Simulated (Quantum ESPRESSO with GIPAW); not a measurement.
# KC₃HO₂: ¹³C shift tensor and powder pattern

KC₃HO₂, monoclinic, space group P2₁/c (No. 14). Shieldings were computed by the GIPAW method with PBEsol in Quantum ESPRESSO, after the atoms had been relaxed in the given cell. The plot shows what one of the C sites, C(1), would give in a powder that doesn't spin, from the shielding tensor alone; couplings to other nuclei are left out, and 2.8 ppm of broadening is added. No reference line is used, so all values count from the isotropic shift.

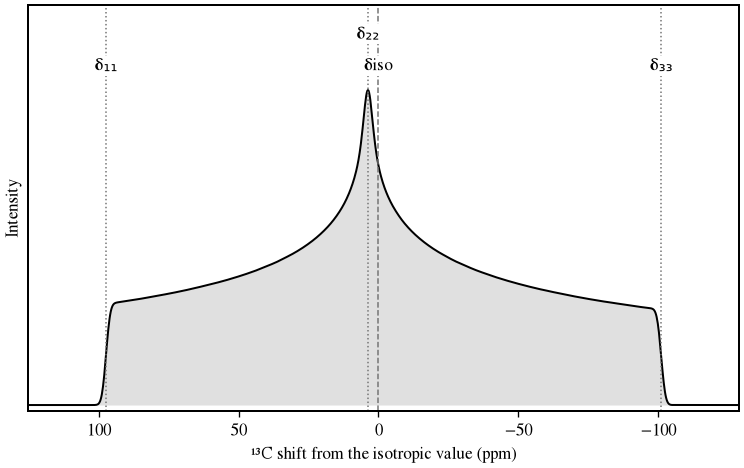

C(1) has one O and two C at 1.27 to 1.53 Å. The pattern's two ends give δ₁₁ = 97.3 ppm and δ₃₃ = −101.1 ppm, its peak δ₂₂ = 3.7 ppm. The span is 198.4 ppm and the skew 0.06. Fast spinning at the magic angle would gather all this into one line at zero, the mean of the three.

Wall times in the study that this comes from, which may hold more runs than are used here (PBEsol, KHC3O2, 28 atoms, k-mesh 6×2×3, cutoff 55 Ry), all on 4 MPI ranks of Arm Neoverse V1, shared host:

| program | run | wall time |
| --- | --- | --- |
| Quantum ESPRESSO's pw.x | SCF | 5.2 min |
| Quantum ESPRESSO's gipaw.x | NMR shieldings | 72 min |

Each time is that of one step. Some steps read the files of earlier runs, which need not all be listed here.

[This study's Quantum ESPRESSO runs used a patched development version (8.0dev).]
